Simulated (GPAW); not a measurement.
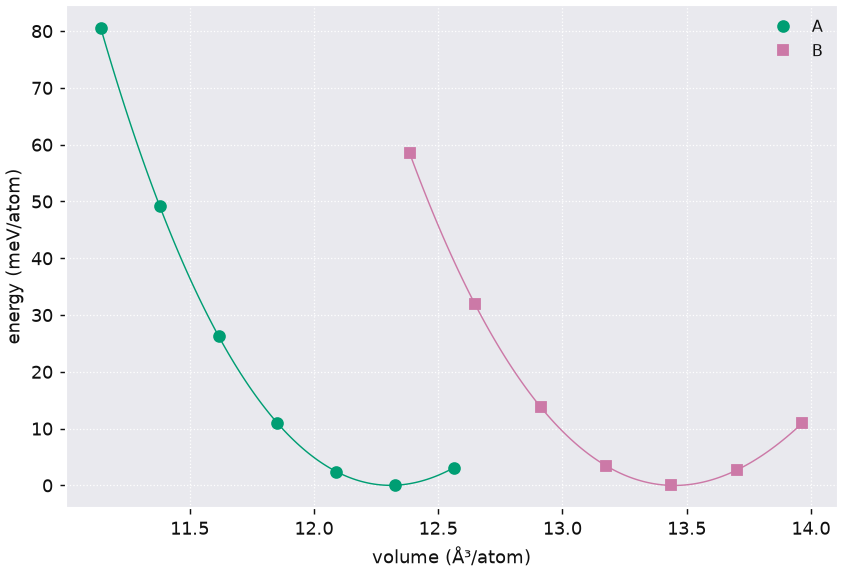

The figure compares two calculations of the energy against volume, each curve from its own zero. The first is for TbO₂, space group Fm-3m (No. 225).

The cell holds 3 atoms.

Computed with GPAW 26.7.0: PAW DFT in plane waves, on a grid or in atomic orbitals, collinear spins; energies at scaled volumes of the given cell, shape and fractions fixed, counted from the fit's minimum, third-order Birch-Murnaghan fit. Level: r2SCAN, collinear spin.

```json
{"setting": "k mesh", "value": "7×7×7"}
{"setting": "occupations", "value": "Fermi–Dirac"}
{"setting": "smearing width", "value": "0.05 eV"}
{"setting": "potentials", "value": "GPAW PAW data sets (gpaw data 1.2.1)"}
{"setting": "wave cutoff", "value": "800 eV"}
{"setting": "program settings", "value": "basis pw"}
```

In the second, Tb is replaced by Ce on all its sites, which gives CeO₂ in the same structure.

Q: Which of A and B is the second calculation, and what did the change do?

A: B. The equilibrium volume rises from 12.31 to 13.45 Å³/atom (+9.3 %) and the bulk modulus falls from 195 to 191 GPa (−2.1 %).

For both, limits of the calculation: compensation charges of f shells cut short; the fit and the printed pressures don't fully agree, or the minimum lies near the end of the range; may lie on a higher state.

V0 and the bulk modulus come from third-order Birch–Murnaghan fits.

Cost: of two timed runs behind this (r2SCAN equation of state; inputs of 3 atoms), the shorter needed 3.3 min of wall time and the longer 7.1 min, on 4 MPI ranks of AMD EPYC 9R45 (Zen 5) or Arm Neoverse V2. The hosts were shared with other jobs.
